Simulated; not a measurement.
# Relaxation around Y on the Sn site in Sr₂SnO₄

Y on the Sn site in Sr₂SnO₄, a crystal with space group I4/mmm: neutral, in a supercell of 56 atoms whose total spin moment was set to 1 μB. The atoms were relaxed with PBEsol.

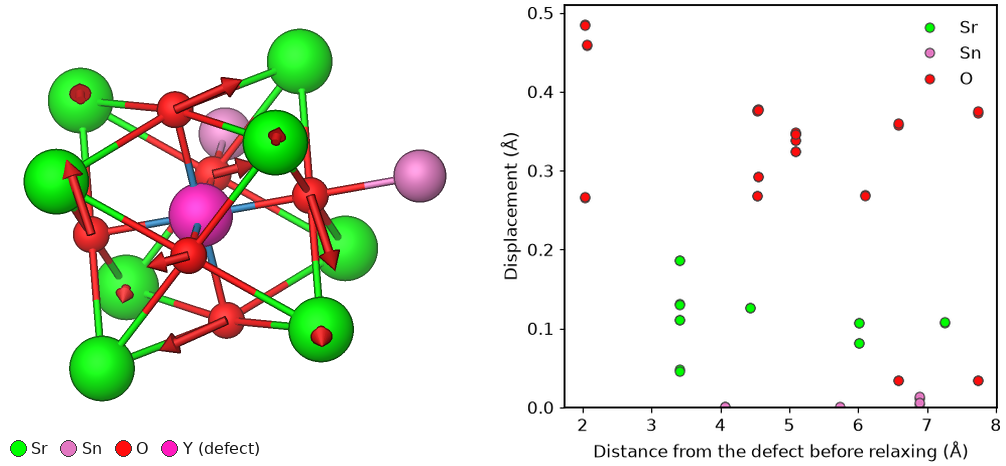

Left: the surroundings of the defect before relaxing, with arrows 3 times as long as the displacements. Right: how far each other atom moves.

The nearest neighbours of the Y atom are six O. Their distance from it grows from 2.04 to 2.17 Å on average. Most of their motion is sideways. The largest displacement of another atom is 0.49 Å; beyond 4.1 Å, half the shortest distance between a defect and its periodic image, no atom moves by more than 0.38 Å.

Measured cost: 6 min on 4 threads of Arm Neoverse V2, shared host (relaxation of atoms, PBEsol, spin-polarised, Sr16YSn7O32, 56 atoms, k-mesh 1×1×1, cutoff 420 eV).
